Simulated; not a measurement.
## Geometry relaxation of TaN (part 1 of 2)

- system: TaN (Fm-3m, 2 atoms in the cell)
- method: DFT PBE, scalar-relativistic, plane waves, PAW, no spin polarisation

The structure derives from an entry of the Crystallography Open Database. It belongs to a series of runs on one base structure; here: relaxed at 2 GPa. Figures and captions count atoms from 1; the log counts them from 0 in places.

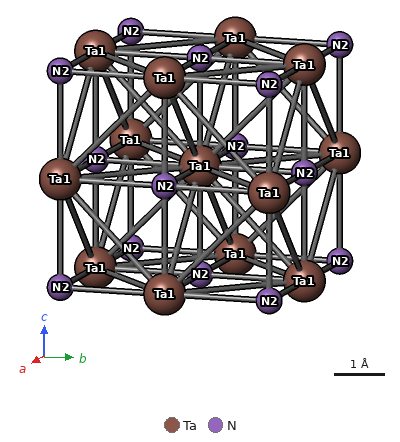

**Figure 1.** The input geometry (ball-and-stick view of the cell 4 times as large as that of the calculation, set on its symmetry axes, seen slightly off an axis; atoms are numbered from 1 in the order of the input).

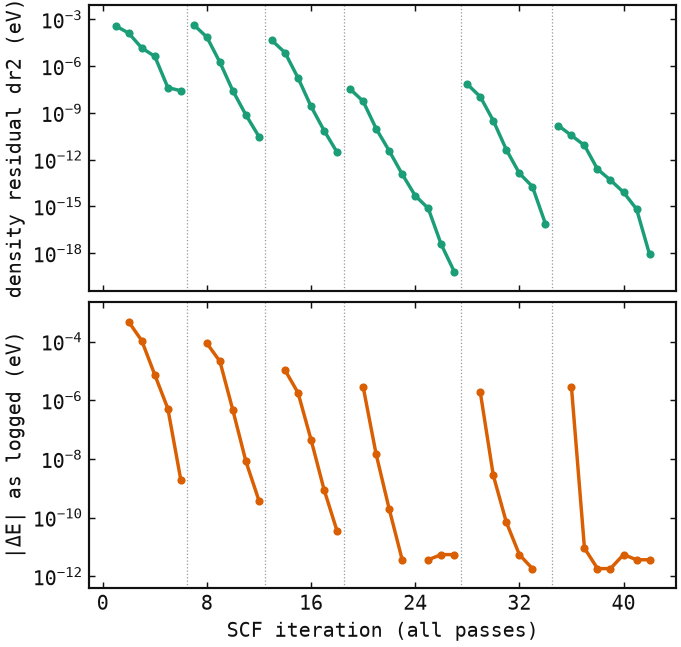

**Figure 2.** Convergence of the self-consistent field: density residual dr2 and size of the energy change against the SCF iteration. The dotted lines part the SCF passes of the relaxation: geometry steps, rejected trials and re-solves on a re-selected basis. The 6 passes take 6 to 9 iterations each, 42 in all.

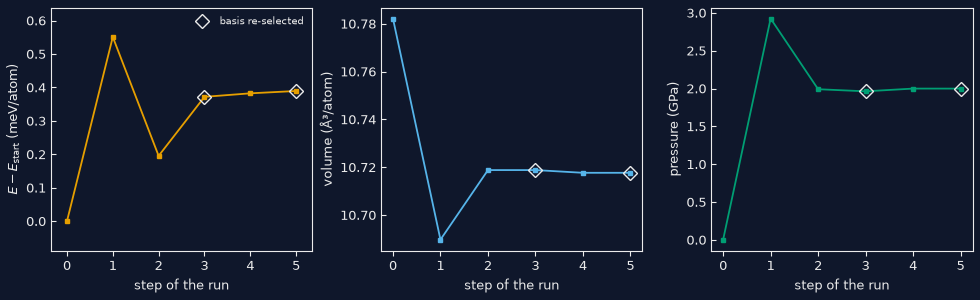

**Figure 3.** Progress of the relaxation, step by step (the first geometry is step 0 here and step 1 in the log). Over 3 geometry steps the energy rises by 0.4 meV per atom. With the target pressure of 2 GPa, the enthalpy E + pV changes by −0.4 meV per atom. All forces vanish by symmetry, so only the cell relaxes. Pressure: 0.00 GPa at the start and 2.00 GPa at the end. The basis was re-selected once at an unchanged geometry, which shifts the energy a little without any move. No atom moves by more than 0.005 Å relative to the cell. Cell: a = b = c 4.418 → 4.410 Å (−0.2 %). Volume −0.6 %. Among the contacts that change: Ta1–Ta1 3.124 → 3.118 Å, Ta1–N2 2.209 → 2.205 Å. The space group stays Fm-3m (No. 225). The energy change given includes the shifts at the re-selections in mid-walk, which come without any move. A last SCF at the same geometry on a re-selected plane-wave basis shifts the energy by +0.0 meV per atom. (Atoms are counted from 1 in the order of the input.)

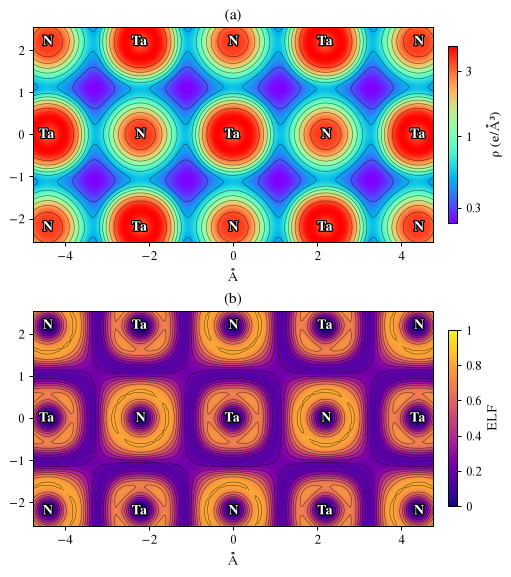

**Figure 4.** (a) valence electron density; (b) ELF on the (100) plane of the conventional cell. Ta–N (2.20 Å): ρ at the midpoint is about 0.53 e/Å³; the ELF is about 0.15 at the midpoint; no shared pair; the contact is polar. Ta–Ta (3.12 Å): the density is about 0.23 e/Å³ at the midpoint; the ELF is about 0.20 at the midpoint (no shared electron pair). Away from the nuclei the density in this plane falls to 0.23 e/Å³ at its lowest. The strong features right at Ta lie inside the PAW spheres (semicore, d or f shells) and say nothing about bonding. Core electrons are frozen (PAW), so the fields are smoothed inside the atomic spheres.

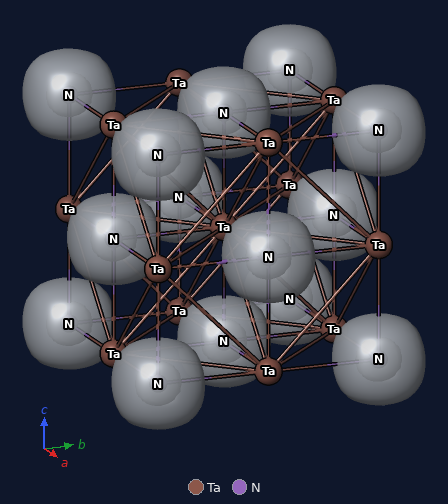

**Figure 5.** Isosurface of the ELF at 0.65 (grey), seen slightly off an axis. Only the valence region is drawn (cores and ρ < 0.01 e/Å³ removed). Sticks mark near contacts. The outline is the cell set on symmetry axes. Profiles from the grid: Ta–N (2.20 Å): the ELF is about 0.15 at the midpoint (no shared pair; the contact is polar). Ta–Ta (3.12 Å): the ELF is about 0.20 at the midpoint; no shared electron pair.

These pictures come from the run below.

## Input
```yaml
crystal:
  lattice:
    - [0.0, 2.209203451, 2.209203451]
    - [2.209203451, 0.0, 2.209203451]
    - [2.209203451, 2.209203451, 0.0]
  atoms:
    - { symbol: Ta, position: [0.5, 0.5, 0.5] }
    - { symbol: "N", position: [0.0, 0.0, 0.0] }
basis:
  ecutwfc: 420
kpoints:
  mp_grid: { grid: [16, 16, 16] }
hamiltonian:
  xc: pbe
scf:
  occupations: { method: fermi_dirac, width: 0.15 }
output:
  forces: true
  stress: true
  eigenvalues: true
  write_density: true
  write_potential: true
  elf: true
  volumetric_format: npy
relax:
  adjacent_minimum: "off"
  f_tol: 0.001
  max_steps: 60
  cell: { stress_tol: 0.02, p_target: 2.0 }
```

Run as:
```bash
dft run input.yaml --threads 1 --pin off --max-ram 3072MiB --backend cpu --events-out ev --progress --plain --runs-dir out
```

## Log
```
Engine: dft, x86_64-unknown-linux-gnu
Pseudopotentials: kind: paw
Pseudopotential: Ta, paw, valence charge 13, recommended cutoff 420 eV (normal), Ta.paw
Pseudopotential: N, paw, valence charge 5, recommended cutoff 420 eV (normal), N.paw
Functional definition: PBE
  parameter kappa = 0.804
  parameter beta = 0.06672455060314922
  exchange = pbe_x(kappa = kappa, mu = beta*pi^2/3)
  correlation = pbe_c(beta = beta)
Crystal: 2 atoms, lattice volume = 21.564 Å³
Basis set: ecut = 420 eV, 411 PW (Γ), exchange–correlation on 48×48×48 points (8 copies of the dense FFT grid, shifted against one another)
Bands: 13, of which v1, the nominal top of the filled ones, is band 9 counted from 1 (8 counted from 0)
Symmetry: 48 space group operations
Space group: Fm-3m (ITA 225), of the structure as read, at distance tolerance 2.8e-5 Å
k-points: 145 of 4096
Non-local potential: Ta, projectors of the file, l = 0: 3, l = 1: 2, l = 2: 2, l = 3: 1
Non-local potential: N, projectors of the file, l = 0: 2, l = 1: 2, l = 2: 1
PAW form: soft (Blöchl's): semilocal exchange-correlation on the pseudo side does not see the compensation charge
PAW one-centre angular grid: Ta, 590 points (default); XC on 64 Gauss nodes
PAW one-centre angular grid: N, 110 points (default); XC on 64 Gauss nodes
Initial density: superposition of atomic densities (neutral atoms: chi_scale 0, normalization atom), corrected by the library's trained network
Initial wavefunctions: pseudopotential atomic-orbital guess
Functional: x = pbe(κ = 0.804, μ = 0.2195149727645171), c = pbe(β = 0.06672455060314922)
SCF iter   1: F=—  HF=-10317.948665 eV  |F-HF|=—  |Δ(HF+E_count)|=         —  Δρ=1.77e-3  dr2=3.78e-4  ethr=1.77e-3  ⟨swp⟩=5.1  Hψ=21751  notcnv=0  defer=43
automatic band count: the SCF goes on with 17 bands, as 13 were too few: the levels above may hold too much charge
preconditioner: auto → none  [metal: Δε(μ)=0.014 eV  Ē_g=15.382 eV  σ=0.150 eV  W_gap=0.02  n_scr=8 (ndim 8)  ℏωp=25.3 eV  f_vac=0.000  D(μ)=0.86/eV (n_scr^D=8)  sad-step TF]
SCF iter   2: F=—  HF=-10317.948196 eV  |F-HF|=—  |Δ(HF+E_count)|=   4.69e-4  Δρ=1.02e-3  dr2=1.30e-4  ethr=2.10e-6  ⟨swp⟩=2.2  Hψ=4368  notcnv=0  defer=41
SCF iter   3: F=—  HF=-10317.948303 eV  |F-HF|=—  |Δ(HF+E_count)|=   1.07e-4  Δρ=2.84e-4  dr2=1.45e-5  ethr=7.24e-7  ⟨swp⟩=2.2  Hψ=3096  notcnv=0  defer=41
SCF iter   4: F=—  HF=-10317.948296 eV  |F-HF|=—  |Δ(HF+E_count)|=   7.35e-6  Δρ=1.62e-4  dr2=4.24e-6  ethr=8.04e-8  ⟨swp⟩=1.0  Hψ=2328  notcnv=0  defer=41
iter 5 did not close the SCF: its close was put off for the readings that it lacked (scf_convergence_deferred on its scf_iter line)
SCF iter   5: F=-10317.948295 eV  HF=-10317.948296 eV  |F-HF|=2.38e-8  |Δ(HF+E_count)|=   5.22e-7  Δρ=1.93e-5  dr2=4.25e-8  ethr=2.36e-8  ⟨swp⟩=1.7  Hψ=2708  notcnv=0  defer=41
SCF iter   6: F=-10317.948295 eV  HF=-10317.948296 eV  |F-HF|=1.85e-8  |Δ(HF+E_count)|=   1.90e-9  Δρ=1.50e-5  dr2=2.61e-8  ethr=2.36e-10  ⟨swp⟩=7.7  Hψ=13101  notcnv=0
SCF 1 converged in 6 iterations: F = -10317.948295 eV  dr2 = 2.61e-8
  greatest PAW one-centre occupation: 0.999 electrons in one spin orbital (limit 2), on the Ta atom at site 0 (counted from 0), in its partial waves of l = 0
relax step   1: F+E_penalty+E_count = -10317.94829548 eV  Δ(F+E_penalty+E_count) = +0.000e0 eV  max|allowed force component| = 1.042e-29 eV/Å  Δτ_max = 0.0000 Å  P = +0.003 GPa  Ω = 21.564 Å³  (6 SCF iters, dr2 threshold 1.00e-7 eV, accepted)
Crystal: 2 atoms, lattice volume = 21.379 Å³
Bands: 17, of which v1, the nominal top of the filled ones, is band 9 counted from 1 (8 counted from 0)
Initial density: handed on by an earlier stage of this run
Initial wavefunctions: those handed on with the density
iter 1 solved again at ethr=2.54e-6 eV; its pass at ethr=3.10e-3 eV (dr2=4.57e-4 eV) is discarded
SCF iter   1: F=—  HF=-10317.947302 eV  |F-HF|=—  |Δ(HF+E_count)|=         —  Δρ=1.43e-3  dr2=4.39e-4  ethr=2.54e-6  ⟨swp⟩=2.5  Hψ=13583  notcnv=0
preconditioner: auto → none  [metal: Δε(μ)=0.016 eV  Ē_g=15.503 eV  σ=0.150 eV  W_gap=0.03  n_scr=8 (ndim 8)  ℏωp=25.4 eV  f_vac=0.000  D(μ)=0.85/eV (n_scr^D=8)]
SCF iter   2: F=—  HF=-10317.947215 eV  |F-HF|=—  |Δ(HF+E_count)|=   8.74e-5  Δρ=5.34e-4  dr2=7.24e-5  ethr=2.44e-6  ⟨swp⟩=1.0  Hψ=2465  notcnv=0
SCF iter   3: F=—  HF=-10317.947193 eV  |F-HF|=—  |Δ(HF+E_count)|=   2.12e-5  Δρ=8.68e-5  dr2=1.76e-6  ethr=4.02e-7  ⟨swp⟩=1.0  Hψ=2465  notcnv=0
iter 4 did not close the SCF: its close was put off for the readings that it lacked (scf_convergence_deferred on its scf_iter line)
SCF iter   4: F=-10317.947193 eV  HF=-10317.947193 eV  |F-HF|=1.12e-8  |Δ(HF+E_count)|=   4.51e-7  Δρ=1.21e-5  dr2=2.57e-8  ethr=9.79e-9  ⟨swp⟩=1.3  Hψ=2587  notcnv=0
iter 5 did not close the SCF: its close was put off for the readings that it lacked (scf_convergence_deferred on its scf_iter line)
SCF iter   5: F=-10317.947193 eV  HF=-10317.947193 eV  |F-HF|=6.73e-11  |Δ(HF+E_count)|=   8.17e-9  Δρ=2.51e-6  dr2=7.35e-10  ethr=1.43e-10  ⟨swp⟩=2.1  Hψ=3757  notcnv=0
SCF iter   6: F=-10317.947193 eV  HF=-10317.947193 eV  |F-HF|=1.82e-11  |Δ(HF+E_count)|=  3.78e-10  Δρ=4.70e-7  dr2=3.04e-11  ethr=4.08e-12  ⟨swp⟩=4.3  Hψ=10199  notcnv=0
SCF 2 converged in 6 iterations: F = -10317.947193 eV  dr2 = 3.04e-11
relax step   2: F+E_penalty+E_count = -10317.94719282 eV  Δ(F+E_penalty+E_count) = +1.103e-3 eV  max|allowed force component| = 9.532e-30 eV/Å  Δτ_max = 0.0000 Å  P = +2.925 GPa  Ω = 21.379 Å³  energy of the carried Pulay correction = +5.748e-4 eV  (6 SCF iters, dr2 threshold 2.00e-7 eV, accepted)
Crystal: 2 atoms, lattice volume = 21.438 Å³
iter 1 solved again at ethr=2.57e-7 eV; its pass at ethr=3.10e-3 eV (dr2=4.63e-5 eV) is discarded
SCF iter   1: F=—  HF=-10317.947916 eV  |F-HF|=—  |Δ(HF+E_count)|=         —  Δρ=4.53e-4  dr2=4.41e-5  ethr=2.57e-7  ⟨swp⟩=2.5  Hψ=13146  notcnv=0
preconditioner: auto → none  [metal: Δε(μ)=0.015 eV  Ē_g=15.460 eV  σ=0.150 eV  W_gap=0.02  n_scr=8 (ndim 8)  ℏωp=25.4 eV  f_vac=0.000  D(μ)=0.86/eV (n_scr^D=8)]
SCF iter   2: F=—  HF=-10317.947906 eV  |F-HF|=—  |Δ(HF+E_count)|=   1.06e-5  Δρ=1.70e-4  dr2=7.31e-6  ethr=2.45e-7  ⟨swp⟩=1.0  Hψ=2465  notcnv=0
iter 3 did not close the SCF: its close was put off for the readings that it lacked (scf_convergence_deferred on its scf_iter line)
SCF iter   3: F=-10317.947904 eV  HF=-10317.947904 eV  |F-HF|=1.27e-7  |Δ(HF+E_count)|=   1.80e-6  Δρ=2.74e-5  dr2=1.77e-7  ethr=4.06e-8  ⟨swp⟩=1.0  Hψ=2465  notcnv=0
iter 4 did not close the SCF: its close was put off for the readings that it lacked (scf_convergence_deferred on its scf_iter line)
SCF iter   4: F=-10317.947904 eV  HF=-10317.947904 eV  |F-HF|=1.15e-9  |Δ(HF+E_count)|=   4.53e-8  Δρ=3.83e-6  dr2=2.61e-9  ethr=9.82e-10  ⟨swp⟩=1.3  Hψ=2589  notcnv=0
iter 5 did not close the SCF: its close was put off for the readings that it lacked (scf_convergence_deferred on its scf_iter line)
SCF iter   5: F=-10317.947904 eV  HF=-10317.947904 eV  |F-HF|=1.46e-11  |Δ(HF+E_count)|=  8.97e-10  Δρ=7.96e-7  dr2=7.43e-11  ethr=1.45e-11  ⟨swp⟩=2.1  Hψ=3751  notcnv=0
SCF iter   6: F=-10317.947904 eV  HF=-10317.947904 eV  |F-HF|=1.82e-12  |Δ(HF+E_count)|=  3.46e-11  Δρ=1.47e-7  dr2=2.98e-12  ethr=1.00e-12  ⟨swp⟩=4.2  Hψ=9170  notcnv=0
SCF 3 converged in 6 iterations: F = -10317.947904 eV  dr2 = 2.98e-12
relax step   3: F+E_penalty+E_count = -10317.94790396 eV  Δ(F+E_penalty+E_count) = -7.111e-4 eV  max|allowed force component| = 9.696e-30 eV/Å  Δτ_max = 0.0000 Å  P = +1.991 GPa  Ω = 21.438 Å³  energy of the carried Pulay correction = +3.934e-4 eV  (6 SCF iters, dr2 threshold 2.00e-7 eV, accepted)
Initial wavefunctions: pseudopotential atomic-orbital guess (no wavefunctions were taken with the density)
iter 1 solved again at ethr=6.45e-8 eV; its pass at ethr=3.10e-3 eV (dr2=1.16e-5 eV) is discarded
```

Run time: the PBE cell relaxation behind this (2 atoms in its input) took 49 s of wall time on one thread of Intel Xeon at 2.5 GHz (Skylake/Cascade Lake), with a peak memory of 0.38 GiB. The host was shared, and the program was a development build.
